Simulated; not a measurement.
**SrSnP (P4/nmm): electron–phonon coupling and resistivity**

Wanted: the electron–phonon coupling λ, α²F(ω) and the phonon-limited resistivity of SrSnP (P4/nmm), on meshes from cheap to dear.

Method: DFT PBEsol, scalar-relativistic, plane waves, PAW; PAW set soft_1.

Experimental background.

For SrSnP (single crystals grown from Sn flux), “Novel Superconducting SrSnP with Strong Sn-P Antibonding Interaction: Is the Sn Atom Single or Mixed Valent?” (2018, arxiv:1808.03828) gives, by relaxation calorimetry, Cp/T vs T^2 fit: Sommerfeld coefficient γ (normal-state electronic specific heat coefficient, per mol formula …) 2.77 ± 0.07 mJ/(mol K²).

### Step 1. The starting structure

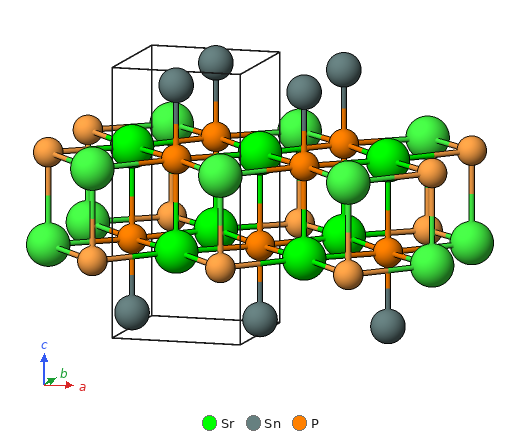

The starting structure, seen slightly off an axis (strontium green, tin teal, phosphorus orange). 2×1×1 cells are drawn. Some periodic images of atoms are drawn too.

### Step 2. Relaxation

Lattice constant and positions set the bands and the force constants, so the cell is relaxed first.

Contents of input.yaml:

```yaml
crystal:
  lattice:
    - [4.38118796, 0.0, 0.0]
    - [0.0, 4.38118796, 0.0]
    - [0.0, 0.0, 8.9822438]
  atoms:
    - { symbol: Sr, position: [0.0, 0.5, 0.66746461] }
    - { symbol: Sr, position: [0.5, 0.0, 0.33253539] }
    - { symbol: Sn, position: [0.5, 0.0, 0.94736924] }
    - { symbol: Sn, position: [0.0, 0.5, 0.05263076] }
    - { symbol: P, position: [0.0, 0.5, 0.32605664] }
    - { symbol: P, position: [0.5, 0.0, 0.67394336] }
kpoints:
  mp_grid: { grid: [6, 6, 4] }
hamiltonian:
  xc: pbesol
  pseudopotentials: { kind: paw, paw: { folder: soft_1 }, xc_functional: pbe }
scf:
  occupations: { method: gaussian, width: 0.1 }
output:
  forces: true
  stress: true
  eigenvalues: true
relax:
  adjacent_minimum: "off"
  f_tol: 0.005
  max_steps: 80
  cell: { stress_tol: 0.05 }
```

Run with:

```console
$ dft run input.yaml --threads 8 --pin off --max-ram 20480MiB --backend cpu --events-out ev --progress --plain --runs-dir out
```

Numbers of over 12 decimals in the logs are rounded to 6 here.

The program printed:

```text
Engine: dft, aarch64-unknown-linux-gnu
Pseudopotentials: kind: paw
Pseudopotential: Sr, paw, valence charge 10, recommended cutoff 420 eV (normal), soft_1/Sr.paw
Pseudopotential: Sn, paw, valence charge 14, recommended cutoff 420 eV (normal), soft_1/Sn.paw
Pseudopotential: P, paw, valence charge 5, recommended cutoff 420 eV (normal), soft_1/P.paw
Functional definition: PBEsol
  exchange = pbesol_x
  correlation = pbesol_c
Crystal: 6 atoms, lattice volume = 172.412 Å³
Basis set: ecut = 420 eV, 3391 PW (Γ), exchange–correlation on 60×60×128 points (8 copies of the dense FFT grid, shifted against one another)
Bands: 35, of which v1, the nominal top of the filled ones, is band 29 counted from 1 (28 counted from 0)
Symmetry: 16 space group operations
Space group: P4/nmm (ITA 129), of the structure as read, at distance tolerance 5.6e-5 Å
k-points: 30 of 144
Non-local potential: Sr, projectors of the file, l = 0: 3, l = 1: 2, l = 2: 2
Non-local potential: Sn, projectors of the file, l = 0: 2, l = 1: 2, l = 2: 2, l = 3: 1
Non-local potential: P, projectors of the file, l = 0: 2, l = 1: 2, l = 2: 1
PAW form: soft (Blöchl's): semilocal exchange-correlation on the pseudo side does not see the compensation charge
PAW frozen core: Sr, regenerated for the run's functional, and the local potential with it (the file was generated under x = pbe(κ = 0.804, μ = 0.219515), c = pbe(β = 0.066725))
PAW frozen core: Sn, regenerated for the run's functional, and the local potential with it (the file was generated under x = pbe(κ = 0.804, μ = 0.219515), c = pbe(β = 0.066725))
PAW frozen core: P, regenerated for the run's functional, and the local potential with it (the file was generated under x = pbe(κ = 0.804, μ = 0.219515), c = pbe(β = 0.066725))
PAW one-centre angular grid: Sr, 110 points (default); XC on 64 Gauss nodes
PAW one-centre angular grid: Sn, 590 points (default); XC on 64 Gauss nodes
PAW one-centre angular grid: P, 110 points (default); XC on 64 Gauss nodes
Initial density: superposition of atomic densities (chi_scale 0.1, normalization cell, long waves kept (reshape's long-wave potential 0.32 eV rms))
Initial wavefunctions: pseudopotential atomic-orbital guess
Functional: x = pbesol(κ = 0.804, μ = 0.123457), c = pbesol(β = 0.046)
SCF iter   1: F=—  HF=-20374.933004 eV  |F-HF|=—  |Δ(HF+E_count)|=         —  Δρ=4.49e-2  dr2=3.65e1  ethr=3.10e-3  ⟨swp⟩=12.9  Hψ=6948  notcnv=0  defer=1
preconditioner: auto → Resta (q_TF=auto, 2.275 Å⁻¹)  ε∞=3.0  [insulator: Δε(μ)=0.107 eV  Ē_g=14.677 eV  σ=0.100 eV  W_gap=0.55  n_scr=38 (ndim 8)  ℏωp=20.8 eV  f_vac=0.000  D(μ)=1.81/eV (n_scr^D=2)  ε∞_Penn≈3.0]
SCF iter   2: F=—  HF=-20369.361178 eV  |F-HF|=—  |Δ(HF+E_count)|=    5.57e0  Δρ=1.90e-2  dr2=3.25e0  ethr=3.10e-3  ⟨swp⟩=7.1  Hψ=3174  notcnv=0  defer=30
preconditioner: auto → Kerker (q_TF=auto, 2.275 Å⁻¹)  [metal: Δε(μ)=0.010 eV  Ē_g=6.651 eV  σ=0.100 eV  W_gap=0.06  n_scr=38 (ndim 8)  ℏωp=13.3 eV  f_vac=0.000  D(μ)=1.66/eV (n_scr^D=2)]
SCF iter   3: F=—  HF=-20368.937748 eV  |F-HF|=—  |Δ(HF+E_count)|=   4.23e-1  Δρ=1.14e-2  dr2=3.96e-1  ethr=3.10e-3  ⟨swp⟩=4.0  Hψ=1766  notcnv=0  defer=39
SCF iter   4: F=—  HF=-20368.845520 eV  |F-HF|=—  |Δ(HF+E_count)|=   9.22e-2  Δρ=3.89e-3  dr2=9.96e-2  ethr=6.82e-4  ⟨swp⟩=4.2  Hψ=1976  notcnv=0  defer=40
SCF iter   5: F=—  HF=-20368.831494 eV  |F-HF|=—  |Δ(HF+E_count)|=   1.40e-2  Δρ=1.55e-3  dr2=5.70e-3  ethr=1.72e-4  ⟨swp⟩=2.1  Hψ=1372  notcnv=0  defer=37
SCF iter   6: F=—  HF=-20368.831013 eV  |F-HF|=—  |Δ(HF+E_count)|=   4.81e-4  Δρ=3.60e-4  dr2=5.19e-4  ethr=9.82e-6  ⟨swp⟩=2.6  Hψ=1858  notcnv=0  defer=37
SCF iter   7: F=—  HF=-20368.831021 eV  |F-HF|=—  |Δ(HF+E_count)|=   7.70e-6  Δρ=1.21e-4  dr2=5.14e-5  ethr=8.95e-7  ⟨swp⟩=2.2  Hψ=1476  notcnv=0  defer=37
SCF iter   8: F=—  HF=-20368.830993 eV  |F-HF|=—  |Δ(HF+E_count)|=   2.82e-5  Δρ=3.23e-5  dr2=2.46e-6  ethr=8.86e-8  ⟨swp⟩=2.8  Hψ=1758  notcnv=0  defer=37
SCF iter   9: F=—  HF=-20368.830993 eV  |F-HF|=—  |Δ(HF+E_count)|=   5.67e-7  Δρ=1.10e-5  dr2=6.34e-7  ethr=4.24e-9  ⟨swp⟩=2.1  Hψ=1823  notcnv=0  defer=37
SCF iter  10: F=-20368.830993 eV  HF=-20368.830993 eV  |F-HF|=1.96e-8  |Δ(HF+E_count)|=   2.68e-8  Δρ=3.77e-6  dr2=4.51e-8  ethr=1.72e-10  ⟨swp⟩=19.1  Hψ=8223  notcnv=0
SCF 1 converged in 10 iterations: F = -20368.830993 eV  dr2 = 4.51e-8
  greatest PAW one-centre occupation: 0.991 electrons in one spin orbital (limit 2), on the Sn atom at site 3 (counted from 0), in its partial waves of l = 2
relax step   1: F+E_penalty+E_count = -20368.83099341 eV  Δ(F+E_penalty+E_count) = +0.000e0 eV  max|allowed force component| = 1.531e-1 eV/Å  Δτ_max = 0.0000 Å  P = -1.499 GPa  Ω = 172.412 Å³  (10 SCF iters, dr2 threshold 1.00e-7 eV, accepted)
Crystal: 6 atoms, lattice volume = 162.279 Å³
Basis set: ecut = 420 eV, 3173 PW (Γ), exchange–correlation on 60×60×128 points (8 copies of the dense FFT grid, shifted against one another)
Initial density: handed on by an earlier stage of this run
Initial wavefunctions: those handed on with the density
iter 1 solved again at ethr=5.81e-4 eV; its pass at ethr=3.10e-3 eV (dr2=3.37e-1 eV) is discarded
SCF iter   1: F=—  HF=-20368.905025 eV  |F-HF|=—  |Δ(HF+E_count)|=         —  Δρ=4.26e-3  dr2=3.37e-1  ethr=5.81e-4  ⟨swp⟩=1.3  Hψ=6806  notcnv=0
preconditioner: auto → Kerker (q_TF=auto, 2.298 Å⁻¹)  [metal: Δε(μ)=0.116 eV  Ē_g=15.790 eV  σ=0.100 eV  W_gap=0.46  n_scr=38 (ndim 8)  ℏωp=21.4 eV  f_vac=0.000  D(μ)=1.33/eV (n_scr^D=2)]
SCF iter   2: F=—  HF=-20368.876335 eV  |F-HF|=—  |Δ(HF+E_count)|=   2.87e-2  Δρ=2.69e-3  dr2=1.53e-1  ethr=5.81e-4  ⟨swp⟩=1.2  Hψ=1059  notcnv=0
preconditioner: auto → Resta (q_TF=auto, 2.298 Å⁻¹)  ε∞=2.8  [insulator: Δε(μ)=0.141 eV  Ē_g=15.821 eV  σ=0.100 eV  W_gap=0.51  n_scr=38 (ndim 8)  ℏωp=21.4 eV  f_vac=0.000  D(μ)=1.22/eV (n_scr^D=2)  ε∞_Penn≈2.8]
SCF iter   3: F=—  HF=-20368.852303 eV  |F-HF|=—  |Δ(HF+E_count)|=   2.40e-2  Δρ=8.15e-4  dr2=2.29e-3  ethr=2.65e-4  ⟨swp⟩=3.1  Hψ=1501  notcnv=0
SCF iter   4: F=—  HF=-20368.852177 eV  |F-HF|=—  |Δ(HF+E_count)|=   1.26e-4  Δρ=2.40e-4  dr2=1.14e-4  ethr=3.96e-6  ⟨swp⟩=3.0  Hψ=2151  notcnv=0
SCF iter   5: F=—  HF=-20368.852152 eV  |F-HF|=—  |Δ(HF+E_count)|=   2.54e-5  Δρ=5.75e-5  dr2=6.02e-6  ethr=1.97e-7  ⟨swp⟩=2.9  Hψ=1918  notcnv=0
SCF iter   6: F=-20368.852153 eV  HF=-20368.852153 eV  |F-HF|=1.79e-8  |Δ(HF+E_count)|=   1.06e-6  Δρ=1.15e-5  dr2=2.88e-7  ethr=1.03e-9  ⟨swp⟩=13.1  Hψ=6411  notcnv=0
SCF 2 converged in 6 iterations: F = -20368.852153 eV  dr2 = 2.88e-7
[...]
preconditioner: auto → Resta (q_TF=auto, 2.290 Å⁻¹)  ε∞=3.3  [insulator: Δε(μ)=0.206 eV  Ē_g=11.086 eV  σ=0.100 eV  W_gap=0.65  n_scr=38 (ndim 8)  ℏωp=16.8 eV  f_vac=0.000  D(μ)=1.11/eV (n_scr^D=2)  ε∞_Penn≈3.3]
SCF iter   2: F=—  HF=-20368.865102 eV  |F-HF|=—  |Δ(HF+E_count)|=   2.15e-2  Δρ=1.25e-3  dr2=3.83e-3  ethr=2.37e-4  ⟨swp⟩=2.7  Hψ=1363  notcnv=0  defer=1
SCF iter   3: F=—  HF=-20368.864620 eV  |F-HF|=—  |Δ(HF+E_count)|=   4.81e-4  Δρ=5.86e-4  dr2=5.10e-4  ethr=6.60e-6  ⟨swp⟩=2.6  Hψ=1892  notcnv=0
SCF iter   4: F=—  HF=-20368.864540 eV  |F-HF|=—  |Δ(HF+E_count)|=   8.02e-5  Δρ=1.51e-4  dr2=3.72e-5  ethr=8.79e-7  ⟨swp⟩=2.0  Hψ=1553  notcnv=0
SCF iter   5: F=—  HF=-20368.864536 eV  |F-HF|=—  |Δ(HF+E_count)|=   3.65e-6  Δρ=3.86e-5  dr2=3.37e-6  ethr=6.42e-8  ⟨swp⟩=2.4  Hψ=1788  notcnv=0
SCF iter   6: F=-20368.864537 eV  HF=-20368.864537 eV  |F-HF|=1.98e-8  |Δ(HF+E_count)|=   1.90e-7  Δρ=8.45e-6  dr2=1.25e-7  ethr=1.03e-9  ⟨swp⟩=11.5  Hψ=5716  notcnv=0
SCF 3 converged in 6 iterations: F = -20368.864537 eV  dr2 = 1.25e-7
relax step   3: F+E_penalty+E_count = -20368.86453670 eV  Δ(F+E_penalty+E_count) = -1.238e-2 eV  max|allowed force component| = 7.587e-2 eV/Å  Δτ_max = 0.0498 Å  P = -0.047 GPa  Ω = 165.854 Å³  energy of the carried Pulay correction = +2.466e-4 eV  (6 SCF iters, dr2 threshold 6.00e-7 eV, accepted)
[...]
relax step   4: F+E_penalty+E_count = -20368.86823287 eV  Δ(F+E_penalty+E_count) = -3.696e-3 eV  max|allowed force component| = 2.179e-2 eV/Å  Δτ_max = 0.0243 Å  P = -0.035 GPa  Ω = 165.941 Å³  energy of the carried Pulay correction = +2.432e-4 eV  (6 SCF iters, dr2 threshold 3.60e-7 eV, accepted)
[...]
relax step   5: F+E_penalty+E_count = -20368.86833823 eV  Δ(F+E_penalty+E_count) = -1.054e-4 eV  max|allowed force component| = 1.054e-2 eV/Å  Δτ_max = 0.0022 Å  P = -0.000 GPa  Ω = 165.853 Å³  energy of the carried Pulay correction = +2.466e-4 eV  (5 SCF iters, dr2 threshold 2.97e-8 eV, accepted)
[...]
relax step   6: F+E_penalty+E_count = -20368.86836837 eV  Δ(F+E_penalty+E_count) = -3.014e-5 eV  max|allowed force component| = 1.629e-3 eV/Å  Δτ_max = 0.0024 Å  P = +0.004 GPa  Ω = 165.868 Å³  energy of the carried Pulay correction = +2.461e-4 eV  (6 SCF iters, dr2 threshold 6.95e-9 eV, accepted)
Basis set: ecut = 420 eV, 3205 PW (Γ), exchange–correlation on 60×60×120 points (8 copies of the dense FFT grid, shifted against one another)
Initial wavefunctions: pseudopotential atomic-orbital guess (no wavefunctions were taken with the density)
iter 1 solved again at ethr=2.00e-6 eV; its pass at ethr=3.10e-3 eV (dr2=1.16e-3 eV) is discarded
SCF iter   1: F=—  HF=-20368.868185 eV  |F-HF|=—  |Δ(HF+E_count)|=         —  Δρ=1.82e-5  dr2=1.23e-7  ethr=2.00e-6  ⟨swp⟩=4.0  Hψ=9160  notcnv=0
eigensolver tolerance schedule: the retry pair's looser diagonalisation over-reported the residual by 9430.11 of it (diagonalisation noise at an unbounded share of the residual, at the tolerance the schedule requests for it); recorded, not acted on — ethr = c·dr2/N_el stays at c = 1.0e-1
preconditioner: auto → Resta (q_TF=auto, 2.290 Å⁻¹)  ε∞=3.3  [insulator: Δε(μ)=0.176 eV  Ē_g=11.131 eV  σ=0.100 eV  W_gap=0.58  n_scr=38 (ndim 8)  ℏωp=16.8 eV  f_vac=0.000  D(μ)=1.16/eV (n_scr^D=2)  ε∞_Penn≈3.3]
SCF iter   2: F=—  HF=-20368.868153 eV  |F-HF|=—  |Δ(HF+E_count)|=   3.27e-5  Δρ=9.11e-6  dr2=4.20e-8  ethr=2.12e-10  ⟨swp⟩=4.3  Hψ=3090  notcnv=0
SCF iter   3: F=—  HF=-20368.868153 eV  |F-HF|=—  |Δ(HF+E_count)|=   2.74e-8  Δρ=2.56e-6  dr2=1.89e-8  ethr=7.25e-11  ⟨swp⟩=2.0  Hψ=1875  notcnv=0
SCF iter   4: F=—  HF=-20368.868153 eV  |F-HF|=—  |Δ(HF+E_count)|=  8.00e-11  Δρ=9.30e-7  dr2=9.93e-10  ethr=3.25e-11  ⟨swp⟩=2.0  Hψ=1172  notcnv=0
SCF iter   5: F=—  HF=-20368.868153 eV  |F-HF|=—  |Δ(HF+E_count)|=  8.73e-11  Δρ=3.33e-7  dr2=2.41e-10  ethr=1.71e-12  ⟨swp⟩=2.0  Hψ=1874  notcnv=0
SCF iter   6: F=-20368.868153 eV  HF=-20368.868153 eV  |F-HF|=0.00e0  |Δ(HF+E_count)|=  7.28e-12  Δρ=6.65e-8  dr2=7.14e-12  ethr=1.00e-12  ⟨swp⟩=14.1  Hψ=5021  notcnv=0
SCF 7 converged in 6 iterations: F = -20368.868153 eV  dr2 = 7.14e-12
relax step   7: F+E_penalty+E_count = -20368.86815268 eV  Δ(F+E_penalty+E_count) = +2.157e-4 eV  max|allowed force component| = 1.672e-3 eV/Å  Δτ_max = 0.0000 Å  P = +0.002 GPa  Ω = 165.868 Å³  stress off target by 1.24e-2 GPa  SCF on the basis re-selected at this cell (its energy is not comparable with the rows above)  (6 SCF iters)
basis re-selected at this cell: Δ(F+E_penalty+E_count) = +2.157e-4 eV, ΔP = -0.001 GPa vs the last step (what re-selecting the basis moved, of the pressure what is left beyond the Pulay correction that the steps carried, after the strain that the cell walked since its last selection, with what the two solves' SCF thresholds leave and, on support functions, any second-order correction that the steps lacked; it is no measure of the basis error at this ecutwfc). The dense FFT grid was sized anew with the basis: this SCF ran on 30×30×60 points, the steps before it on 30×30×64, so part of this shift can come from that change (see relax.cell in the input reference). [rest of the remark cut]
SCF converged after 6 iterations
Free energy (F): -20368.868153 eV
Harris-Foulkes:  -20368.868153 eV  (|F-HF|=0.00e0)
Internal energy: -20368.862368 eV  (E = F + TS)
E sigma→0 (E₀):  -20368.865260 eV
Entropy (-TS):   -0.005785 eV (-0.964 meV/atom)
Fermi energy:    8.151612 eV
--- Per-component energies (eV) ---
  E_band       = -387.570403
  E_kinetic    = 939.838317
  E_local      = -4214.531302  (includes V_loc(G=0)·N_el)
  E_nonlocal   = 827.692353
  E_hartree    = 1701.501493
  E_xc         = -741.920385
  E_vxc        = -594.610037  (∫ρ·V_xc dr)
  E_paw        = -14958.574752  (= ΣΔE_a)
  E_vpaw       = -748.963341  (= ΣTr[D̂ρ^β])
  E_aug_tail   = 0.000563  (compensation charges beyond the density's cutoff)
  E_ewald      = -3923.799223
  E_core_change = 0.930567  (= ΣΔE_core)
  E_smearing   = -0.005785  (= −TS)
  E_closure    = 0.000000  (closes the sum)
  Σ components = -20368.868153   (vs F -20368.868153, Δ=0.00e0)
--- Forces (eV/Å), atoms counted from 1 ---
  atom   1  Sr    -0.00000000    -0.00000000    -0.00032002
  atom   2  Sr     0.00000000     0.00000000     0.00032002
  atom   3  Sn     0.00000000     0.00000000     0.00167161
  atom   4  Sn    -0.00000000    -0.00000000    -0.00167161
  atom   5  P      0.00000000     0.00000000     0.00104998
  atom   6  P      0.00000000    -0.00000000    -0.00104998
  max |Σ_I F_I| component: 2.17e-18 eV/Å
--- Stress (GPa, compression-positive) ---
       -0.002695       0.000000      -0.000000
        0.000000      -0.002695      -0.000000
       -0.000000      -0.000000       0.012386
  P = ⅓ Tr σ = 0.0023 GPa (0.023 kbar)
--- Band table (eV; the first three rows and the last of 30) ---
  k-point 0: bands = [... 25 lower, 6.6514, 7.6875, 7.6875, 8.2095, 8.2095, 9.2186, 10.2467, 10.8699, ... 2 higher]
  k-point 1: bands = [... 25 lower, 6.7977, 7.5490, 7.5490, 8.4849, 8.4849, 9.2686, 9.7361, 10.1097, ... 2 higher]
  k-point 2: bands = [... 25 lower, 6.9493, 7.4630, 7.4630, 8.7406, 8.7406, 8.8209, 9.3327, 9.9704, ... 2 higher]
  k-point 29: bands = [... 25 lower, 6.2162, 6.4138, 6.4138, 7.6125, 7.6125, 9.0226, 9.0226, 10.4352, ... 2 higher]
--- Relaxed structure (6 steps of the walk, 6 accepted, 1 SCFs on fresh bases) ---
  F+E_penalty+E_count = -20368.86815268 eV   max|allowed force component| = 1.672e-3 eV/Å   (the final SCF, on the basis selected at the relaxed cell)
  cell:  # Å, volume = 165.8681 Å³
    - [4.319025, 0, 0]
    - [0, 4.319025, 0]
    - [0, 0, 8.891832]
  atoms:
    - { symbol: Sr, position: [0, 0.5, 0.667578] }
    - { symbol: Sr, position: [0.5, 0, 0.332422] }
    - { symbol: Sn, position: [0.5, 0, 0.948124] }
    - { symbol: Sn, position: [0, 0.5, 0.051876] }
    - { symbol: P, position: [0, 0.5, 0.328511] }
    - { symbol: P, position: [0.5, 0, 0.671489] }
```

The job ended after 16 s (8 threads of Arm Neoverse V1, shared host; peak memory 0.68 GiB; 1.9 min of CPU time).

Step by step:

```csv
step,energy less that of the first step (eV),largest force component (eV/Å),pressure (GPa),volume (Å³)
1,0.0000,0.1531,-1.50,172.41
2,-0.0212,0.1756,1.03,162.28
3,-0.0335,0.0759,-0.05,165.85
4,-0.0372,0.0218,-0.03,165.94
5,-0.0373,0.0105,0.00,165.85
6,-0.0374,0.0016,0.00,165.87
7*,-0.0372,0.0017,0.00,165.87
```

Relaxation steps marked * repeat the geometry before them on a plane-wave basis chosen anew for their cell, so energy and pressure can jump there.

The run keeps the 16 symmetry operations that it works with, so distortions that break them were not tested.

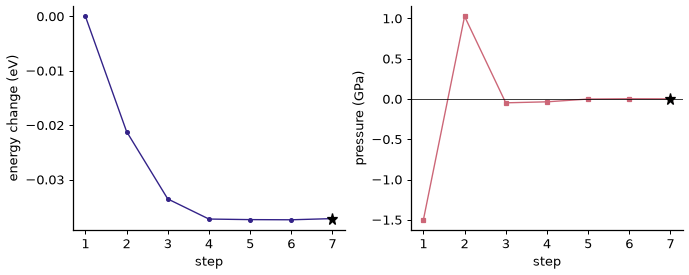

Energy and pressure along the relaxation. Stars mark steps on a basis chosen anew.

```csv
"conventional cell, symmetrised",before,after,change
a (Å),4.381,4.319,-1.4 %
b (Å),4.381,4.319,-1.4 %
c (Å),8.982,8.892,-1.0 %
volume (Å³/atom),28.74,27.64,-3.8 %
```

The atoms that moved most (Å, as changes of fractional coordinates times the final cell):

```csv
atom,dx,dy,dz,length
P5,0.000,0.000,0.022,0.022
P6,0.000,0.000,-0.022,0.022
Sn4,0.000,0.000,-0.007,0.007
Sn3,0.000,0.000,0.007,0.007
```

This step gave:

| Property | Result |
| --- | --- |
| pressure | 0.002332 GPa |
| volume per atom | 27.64 Å³/atom |
| metallic on mesh | yes |
| gap on the k-mesh | 0 eV |

The largest force is now 0.0017 eV/Å and the largest stress component 0.012 GPa.

### Step 3. Relaxing tightly for phonons

Residual forces and stress shift phonon frequencies, so the cell is relaxed again, with tight thresholds and the mesh and smearing of this input.

Contents of input.yaml:

```yaml
crystal:
  lattice:
    - [4.3190254527, 0.0, 0.0]
    - [0.0, 4.3190254527, 0.0]
    - [0.0, 0.0, 8.8918315824]
  atoms:
    - { symbol: Sr, position: [0.0, 0.5, 0.6675775218] }
    - { symbol: Sr, position: [0.5, 0.0, 0.3324224782] }
    - { symbol: Sn, position: [0.5, 0.0, 0.9481239015] }
    - { symbol: Sn, position: [0.0, 0.5, 0.0518760985] }
    - { symbol: P, position: [0.0, 0.5, 0.3285114506] }
    - { symbol: P, position: [0.5, 0.0, 0.6714885494] }
kpoints:
  mp_grid: { grid: [6, 6, 3] }
hamiltonian:
  xc: pbesol
  pseudopotentials: { kind: paw, paw: { folder: soft_1 }, xc_functional: pbe }
scf:
  occupations: { method: methfessel_paxton, width: 0.2 }
output:
  forces: true
  stress: true
  eigenvalues: true
relax:
  adjacent_minimum: "off"
  f_tol: 0.001
  max_steps: 60
  cell: { stress_tol: 0.01 }
```

The program printed:

```text
[the first part of the log is left out]
  E_closure    = -0.000000  (closes the sum)
  Σ components = -20368.860532   (vs F -20368.860532, Δ=0.00e0)
--- Forces (eV/Å), atoms counted from 1 ---
  atom   1  Sr     0.00000000     0.00000000    -0.00002413
  atom   2  Sr     0.00000000     0.00000000     0.00002413
  atom   3  Sn     0.00000000     0.00000000    -0.00002732
  atom   4  Sn     0.00000000     0.00000000     0.00002732
  atom   5  P      0.00000000     0.00000000    -0.00030004
[...]
--- Band table (eV; the first three rows and the last of 20) ---
[...]
--- Relaxed structure (3 steps of the walk, 3 accepted, 1 SCFs on fresh bases) ---
[...]
cell:  # Å, volume = 165.8886 Å³
    - [4.318190, 0, 0.0]
    - [0, 4.318190, 0.0]
    - [0.0, 0.0, 8.896372]
  atoms:
    - { symbol: Sr, position: [0, 0.5, 0.667484] }
    - { symbol: Sr, position: [0.5, 0, 0.332516] }
    - { symbol: Sn, position: [0.5, 0, 0.948130] }
    - { symbol: Sn, position: [0, 0.5, 0.051870] }
    - { symbol: P, position: [0, 0.5, 0.328397] }
    - { symbol: P, position: [0.5, 0, 0.671603] }
[key lines of the parts left out:]
P = ⅓ Tr σ = -0.0011 GPa (-0.011 kbar)
```

Elapsed: 7.3 s, on 8 threads; peak memory 0.63 GiB.

Little changed from the start: no atom moved by 0.005 Å and no cell edge by 0.1 %.

Numbers from this step:

```
pressure        : -0.001099 GPa
volume per atom : 27.65 Å³/atom
```

The largest force is now 3.0e-4 eV/Å and the largest stress component 0.0020 GPa, small enough for phonons.

(Part 1 of 3 ends here.)

[Logs are printed without paths, hosts, clocks, repeated set-up lines and the standing remarks that a program may print on its own settings, such as how far it seeks lower states.]

[Hosts, paths, dates, database ids (printed as entryN), source tags and the programs' standing remarks are cut or masked in the printed files.]
